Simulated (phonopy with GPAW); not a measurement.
# Atomic motion in the optical modes of ScGa₃

ScGa₃, cubic, space group Pm3̄m (No. 221); a = 4.005 Å. The arrows show how the atoms move in three of the vibrations at the zone centre; half a period later all arrows turn round. Modes computed with LDA in GPAW and phonopy from the forces in 1 × 1 × 1 supercells with displaced atoms (10 × 10 × 10 k-points for the unit cell).

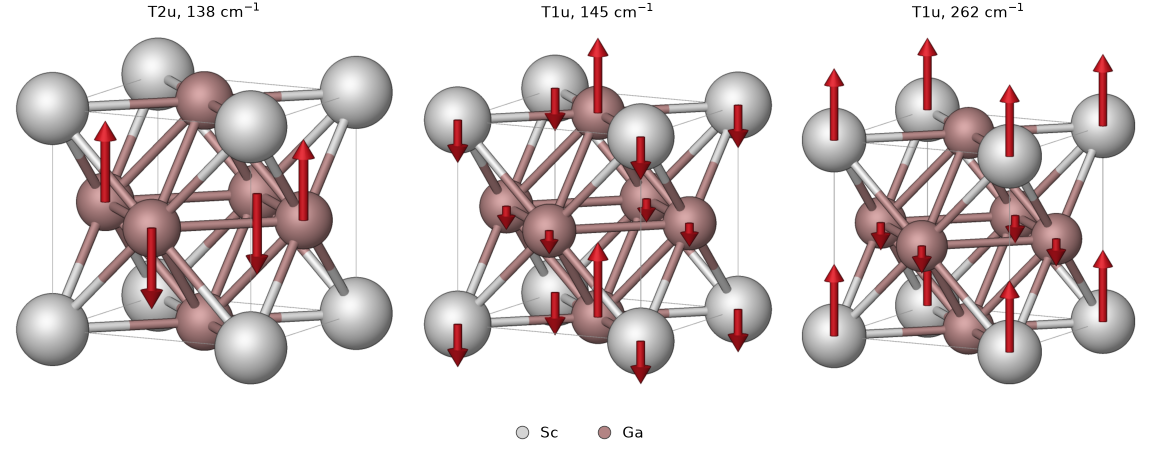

- The T2u mode at 138 cm⁻¹ is threefold, so the motion can also point elsewhere; in it only Ga atoms move.
- The T1u mode at 145 cm⁻¹ is threefold, so the motion can also point elsewhere; in it Ga has 85 % of the kinetic energy.
- The T1u mode at 262 cm⁻¹ is threefold, so the motion can also point elsewhere; in it Sc has 67 % of the kinetic energy.

Run time: 72 s on 4 MPI ranks of Intel Xeon at 2.70GHz, shared host (GPAW, forces on displaced supercells, LDA, ScGa3, 4 atoms, k-mesh 10×10×10, supercell 1×1×1).
